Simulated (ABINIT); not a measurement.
**LiBr (Fm-3m): G0W0 in ABINIT against the bands in the screening**

How does the gap of LiBr (Fm-3m) converge in the bands in the screening?

Main program and level: ABINIT 10.8.3; PBE and many-body steps on it, plane waves.

## 1. The starting structure

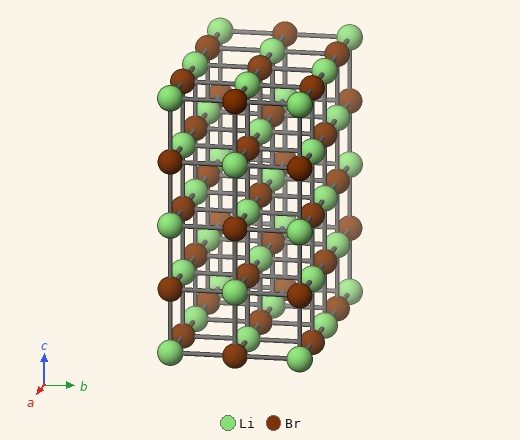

Start, viewed slightly off an axis; lithium green, bromine brown. 2×1×2 cells are drawn. This picture shows the conventional cell, with its axes. Some periodic images of atoms are drawn too.

Structure file:

```cif
data_structure
_symmetry_space_group_name_H-M 'Fm-3m'
_symmetry_Int_Tables_number 225
_cell_length_a 5.5013
_cell_length_b 5.5013
_cell_length_c 5.5013
_cell_angle_alpha 90.000
_cell_angle_beta 90.000
_cell_angle_gamma 90.000
_cell_volume 166.49
loop_
_atom_site_label
_atom_site_type_symbol
_atom_site_symmetry_multiplicity
_atom_site_Wyckoff_symbol
_atom_site_fract_x
_atom_site_fract_y
_atom_site_fract_z
_atom_site_occupancy
Li1 Li 4 a 0.00000 0.00000 0.00000 1
Br1 Br 4 b 0.50000 0.00000 0.00000 1
```

The cell and positions come from the Crystallography Open Database and are kept as given unless a step says otherwise.

## 2. Screening, 4×4×4 mesh, 13 bands, screening to 130.6 eV

This step: ABINIT 10.8.3; RPA screening on PBE, plane waves, norm-conserving pseudopotentials.

The RPA dielectric matrix is built and inverted for each q.

Input file run.abi:

```
acell 3*1.0 Angstrom
rprim 
  0.000000000000 2.750650000000 2.750650000000
  2.750650000000 0.000000000000 2.750650000000
  2.750650000000 2.750650000000 0.000000000000
ntypat 2
znucl 3 35
natom 2
typat 1 2
xred 
  0.000000000000 0.000000000000 0.000000000000
  0.500000000000 0.500000000000 0.500000000000
pp_dirpath "pseudos"
pseudos "Li.upf, Br.upf"
ecut 33
ngkpt 4 4 4
nshiftk 1
shiftk 0 0 0
kptopt 1
chksymbreak 0
istwfk *1
occopt 1
irdwfk 1
optdriver 3
nband 13
ecuteps 4.8
inclvkb 2
awtr 1
symchi 1
indata_prefix "in"
outdata_prefix "out"
tmpdata_prefix "tmp"
```

Run with:

```sh
$ OMP_NUM_THREADS=1 mpirun -n 4 abinit run.abi > log
```

The program printed:

```text
.Version 10.8.3 of ABINIT. v10.8.2 released Aug 2026.

 Symmetries : space group Fm -3 m (#225); Bravais cF (face-center cubic)
[... echo of the input left out ...]
== DATASET  1 ==================================================================
-   mpi_nproc: 4, omp_nthreads: 1 (-1 if OMP is not activated)

--- !DatasetInfo
iteration_state: {dtset: 1, }
dimensions: {natom: 2, nkpt: 8, mband: 13, nsppol: 1, nspinor: 1, nspden: 1, mpw: 2637, }
cutoff_energies: {ecut:  33.0, pawecutdg:  -1.0, }
electrons: {nelect:   1.00000000E+01, charge:   0.00000000E+00, occopt:   1.00000000E+00, tsmear:   1.00000000E-02, }

 SCREENING: Calculation of the susceptibility and dielectric matrices

 Based on a program developped by R.W. Godby, V. Olevano, G. Onida, and L. Reining.
 Incorporated in ABINIT by V. Olevano, G.-M. Rignanese, and M. Torrent.
.Using double precision arithmetic ; gwpc =  8

[... cell and pseudopotentials left out ...]
--------------------------------------------------------------------------------

 ==== K-mesh for the wavefunctions ====
 Number of points in the irreducible wedge :     8
[... list of points left out ...]
 Together with 48 symmetry operations and time-reversal symmetry
 yields    64 points in the full Brillouin Zone.

 ==== Q-mesh for the screening function ====
 Number of points in the irreducible wedge :     8
[... list of points left out ...]
 Together with 48 symmetry operations and time-reversal symmetry
 yields    64 points in the full Brillouin Zone.

 setmesh: FFT mesh size selected  =    25x   25x   25
          total number of points  =        15625

 vcoul_init : cutoff-mode = AUXILIARY_FUNCTION
 q-points for optical limit:   1
     1)      0.000010    0.000020    0.000030

- screening: taking advantage of time-reversal symmetry
- Maximum band index for partially occupied states nbvw = 5
- Remaining bands to be divided among processors   nbcw = 8
- Number of bands treated by each node ~2

 Number of electrons calculated from density =   10.0000; Expected =   10.0000
 average of density, n =  0.035601
 r_s =    1.8857
 omega_plasma =   18.2008 [eV]

 calculating chi0 at frequencies [eV] :
  1    0.000000E+00    0.000000E+00
  2    0.000000E+00    1.820075E+01

--------------------------------------------------------------------------------
  q-point number  1        q = ( 0.000000, 0.000000, 0.000000) [r.l.u.]
--------------------------------------------------------------------------------
[... chi0 elements left out ...]
 For q-point:  0.000010 0.000020 0.000030
  dielectric constant =   3.3161
  dielectric constant without local fields =   3.8947

  Average fulfillment of the sum rule on Im[epsilon] for q-point    1 :     19.84  [%]
[... wings left out ...]
  q-point number  2        q = ( 0.250000, 0.000000, 0.000000) [r.l.u.]
--------------------------------------------------------------------------------
[... chi0 elements left out ...]
  Average fulfillment of the sum rule on Im[epsilon] for q-point    2 :     59.12  [%]

 [... 6 further q-points ...]
```

Run time: 2.4 s. Hardware: 4 MPI ranks of Arm Neoverse V1, shared host; peak memory 0.1 GiB.

Numbers from this step:

| Item | Value |
| --- | --- |
| ε∞ with local fields, on this mesh, along the program's q direction | 3.316 |
| the same without local fields | 3.895 |
| plasma frequency | 18.20 eV |
| plane waves in the screening matrix | 137 |

Local fields lower ε∞ by 15 %. On a Γ-centred mesh this coarse the value itself is usually too large, while a short band sum pulls it down.

## 3. 13 bands

The self-energy is evaluated for the states that the input lists, and the levels follow from it, in one-shot runs by the linearised quasiparticle equation.

This step: G0W0 on PBE, plane waves, norm-conserving pseudopotentials.

run.abi: that of step 2 with these lines changed.

```diff
@@ -23,8 +23,15 @@
 irdwfk 1
-optdriver 3
-nband 13
+optdriver 4
+nband 36
+gwcalctyp 0
+ecutsigx 33
+symsigma 1
+nkptgw 1
+kptgw 
+  0.0000000000 0.0000000000 0.0000000000
+bdgw 
+  3 9
 ecuteps 4.8
-inclvkb 2
-awtr 1
-symchi 1
+irdscr 1
+ppmodel 1
 indata_prefix "in"
```

The program printed:

```text
.Version 10.8.3 of ABINIT. v10.8.2 released Aug 2026.

 Symmetries : space group Fm -3 m (#225); Bravais cF (face-center cubic)
[... echo of the input left out ...]
== DATASET  1 ==================================================================
-   mpi_nproc: 4, omp_nthreads: 1 (-1 if OMP is not activated)

--- !DatasetInfo
iteration_state: {dtset: 1, }
dimensions: {natom: 2, nkpt: 8, mband: 36, nsppol: 1, nspinor: 1, nspden: 1, mpw: 2637, }
cutoff_energies: {ecut:  33.0, pawecutdg:  -1.0, }
electrons: {nelect:   1.00000000E+01, charge:   0.00000000E+00, occopt:   1.00000000E+00, tsmear:   1.00000000E-02, }

 SIGMA: Calculation of the GW corrections

 Based on a program developped by R.W. Godby, V. Olevano, G. Onida, and L. Reining.
 Incorporated in ABINIT by V. Olevano, G.-M. Rignanese, and M. Torrent.
.Using double precision arithmetic ; gwpc =  8

[... cell and pseudopotentials left out ...]
--------------------------------------------------------------------------------

 ==== K-mesh for the wavefunctions ====
 Number of points in the irreducible wedge :     8
[... list of points left out ...]
 Together with 48 symmetry operations and time-reversal symmetry
 yields    64 points in the full Brillouin Zone.

 ==== Q-mesh for screening function ====
 Number of points in the irreducible wedge :     8
[... list of points left out ...]
 Together with 48 symmetry operations and time-reversal symmetry
 yields    64 points in the full Brillouin Zone.

 vcoul_init : cutoff-mode = AUXILIARY_FUNCTION
 q-points for optical limit:   1
     1)      0.000010    0.000020    0.000030
 setmesh: FFT mesh size selected  =    40x   40x   40
          total number of points  =        64000

 Number of electrons calculated from density =   10.0000; Expected =   10.0000
 average of density, n =  0.035601
 r_s =    1.8857
 omega_plasma =   18.2008 [eV]

 === KS Band Gaps ===
  >>>> For spin  1
   Minimum direct gap =   4.9381 [eV], located at k-point      :   0.0000  0.0000  0.0000
   Fundamental gap    =   4.9381 [eV], Top of valence bands at :   0.0000  0.0000  0.0000
                                       Bottom of conduction at :   0.0000  0.0000  0.0000
 SIGMA fundamental parameters:
 PLASMON POLE MODEL  1
 number of plane-waves for SigmaX                 2637
 number of plane-waves for SigmaC and W            137
 number of plane-waves for wavefunctions          2637
 number of bands                                    36
 number of independent spin polarizations            1
 number of spinorial components                      1
 number of k-points in IBZ                           8
 number of q-points in IBZ                           8
 number of symmetry operations                      48
 number of k-points in BZ                           64
 number of q-points in BZ                           64
 number of frequencies for dSigma/dE                 9
 frequency step for dSigma/dE [eV]                0.25
 number of omega for Sigma on real axis              0
 max omega for Sigma on real axis  [eV]           0.00
 zcut for avoiding poles [eV]                     0.10

 EPSILON^-1 parameters (SCR file):
 dimension of the eps^-1 matrix on file            137
 dimension of the eps^-1 matrix used               137
 number of plane-waves for wavefunctions          2637
 number of bands                                    13
 number of q-points in IBZ                           8
 number of frequencies                               2
 number of real frequencies                          1
 number of imag frequencies                          1

 matrix elements of self-energy operator (all in [eV])

 Perturbative Calculation

--- !SelfEnergy_ee
iteration_state: {dtset: 1, }
kpoint     : [   0.000,    0.000,    0.000, ]
spin       : 1
KS_gap     :    4.938
QP_gap     :    7.022
Delta_QP_KS:    2.084
data: !SigmaeeData |
     Band     E0 <VxcDFT>   SigX SigC(E0)      Z dSigC/dE  Sig(E)    E-E0       E
        3   0.621 -13.199 -16.749   2.386   0.812  -0.232 -14.144  -0.945  -0.324
        4   0.621 -13.199 -16.749   2.386   0.812  -0.232 -14.144  -0.945  -0.324
        5   0.621 -13.199 -16.749   2.386   0.812  -0.232 -14.144  -0.945  -0.324
        6   5.559  -8.498  -4.276  -2.876   0.846  -0.182  -7.359   1.139   6.698
        7  11.140  -8.410  -3.721  -3.026   0.839  -0.192  -7.016   1.395  12.535
        8  11.140  -8.410  -3.721  -3.026   0.839  -0.192  -7.016   1.395  12.535
        9  11.140  -8.410  -3.721  -3.026   0.839  -0.192  -7.016   1.395  12.535

== END DATASET(S) ==============================================================
================================================================================

 -outvars: echo values of variables after computation  --------
           etotal      0.0000000000E+00
            nband          36
             nkpt           8
          spgroup         225
 [... the other variables as echoed above ...]

 Calculation completed.
```

Elapsed: 2.6 s, on 4 MPI ranks; peak memory 0.14 GiB; 9.9 s of CPU time.

This step gave:

```yaml
g0w0_gap_on_the_points_computed: 7.022 eV
starting_gap_on_the_mesh: 4.938 eV
k_of_the_valence_top: 0, 0, 0
k_of_the_conduction_bottom: 0, 0, 0
z_at_the_valence_top: 0.812
z_at_the_conduction_bottom: 0.846
least_direct_g0w0_gap_on_the_computed_points: 7.022 eV
```

The gap on the mesh goes from 4.94 eV to 7.02 eV, a correction of +2.08 eV.

## 4. Screening, 4×4×4 mesh, 36 bands, screening to 130.6 eV

This step: RPA screening on PBE, plane waves, norm-conserving pseudopotentials.

run.abi: that of step 3 with these lines changed.

```diff
@@ -23,15 +23,8 @@
 irdwfk 1
-optdriver 4
+optdriver 3
 nband 36
-gwcalctyp 0
-ecutsigx 33
-symsigma 1
-nkptgw 1
-kptgw 
-  0.0000000000 0.0000000000 0.0000000000
-bdgw 
-  3 9
 ecuteps 4.8
-irdscr 1
-ppmodel 1
+inclvkb 2
+awtr 1
+symchi 1
 indata_prefix "in"
```

The program printed:

```text
.Version 10.8.3 of ABINIT. v10.8.2 released Aug 2026.

 Symmetries : space group Fm -3 m (#225); Bravais cF (face-center cubic)
[... echo of the input left out ...]
== DATASET  1 ==================================================================
-   mpi_nproc: 4, omp_nthreads: 1 (-1 if OMP is not activated)

--- !DatasetInfo
iteration_state: {dtset: 1, }
dimensions: {natom: 2, nkpt: 8, mband: 36, nsppol: 1, nspinor: 1, nspden: 1, mpw: 2637, }
cutoff_energies: {ecut:  33.0, pawecutdg:  -1.0, }
electrons: {nelect:   1.00000000E+01, charge:   0.00000000E+00, occopt:   1.00000000E+00, tsmear:   1.00000000E-02, }

 SCREENING: Calculation of the susceptibility and dielectric matrices

 Based on a program developped by R.W. Godby, V. Olevano, G. Onida, and L. Reining.
 Incorporated in ABINIT by V. Olevano, G.-M. Rignanese, and M. Torrent.
.Using double precision arithmetic ; gwpc =  8

[... cell and pseudopotentials left out ...]
--------------------------------------------------------------------------------

 ==== K-mesh for the wavefunctions ====
 Number of points in the irreducible wedge :     8
[... list of points left out ...]
 Together with 48 symmetry operations and time-reversal symmetry
 yields    64 points in the full Brillouin Zone.

 ==== Q-mesh for the screening function ====
 Number of points in the irreducible wedge :     8
[... list of points left out ...]
 Together with 48 symmetry operations and time-reversal symmetry
 yields    64 points in the full Brillouin Zone.

 setmesh: FFT mesh size selected  =    25x   25x   25
          total number of points  =        15625

 vcoul_init : cutoff-mode = AUXILIARY_FUNCTION
 q-points for optical limit:   1
     1)      0.000010    0.000020    0.000030

- screening: taking advantage of time-reversal symmetry
- Maximum band index for partially occupied states nbvw = 5
- Remaining bands to be divided among processors   nbcw = 31
- Number of bands treated by each node ~7

 Number of electrons calculated from density =   10.0000; Expected =   10.0000
 average of density, n =  0.035601
 r_s =    1.8857
 omega_plasma =   18.2008 [eV]

 calculating chi0 at frequencies [eV] :
  1    0.000000E+00    0.000000E+00
  2    0.000000E+00    1.820075E+01

--------------------------------------------------------------------------------
  q-point number  1        q = ( 0.000000, 0.000000, 0.000000) [r.l.u.]
--------------------------------------------------------------------------------
[... chi0 elements left out ...]
 For q-point:  0.000010 0.000020 0.000030
  dielectric constant =   3.3371
  dielectric constant without local fields =   3.9480

  Average fulfillment of the sum rule on Im[epsilon] for q-point    1 :     62.81  [%]
[... wings left out ...]
  q-point number  2        q = ( 0.250000, 0.000000, 0.000000) [r.l.u.]
--------------------------------------------------------------------------------
[... chi0 elements left out ...]
  Average fulfillment of the sum rule on Im[epsilon] for q-point    2 :     81.45  [%]

 [... 6 further q-points ...]
```

It took 3.7 s on 4 MPI ranks; peak memory 0.46 GiB; 14 s of CPU time.

This step gave:

```
ε∞ with local fields, on this mesh, along the program's q direction : 3.337
the same without local fields                                       : 3.948
plasma frequency                                                    : 18.20 eV
plane waves in the screening matrix                                 : 137
```

(Continued in part 2 of 2.)

[Paths, hosts, dates, memory and timing lines, banners, echoed tables and standing remarks are left out of the program output.]

[Logs are printed without paths, hosts, clocks, repeated set-up lines and the standing remarks that a program may print on its own settings, such as how far it seeks lower states.]

[Runs of the session that timed out or met a known fault of the program may be left out.]

[Hosts, paths, dates, database ids (printed as entryN), source tags and the programs' standing remarks are cut or masked in the printed files.]

[G0W0 gaps are taken among the corrected bands and points alone; a level outside them can change the order at an edge.]

[Where the unnamed code stands beside ABINIT at settings called matched, ABINIT's density can come from a denser mesh and the files from another edition; pairs whose starting gaps differed by over 0.03 eV were left out, so agreement reads better than it is.]
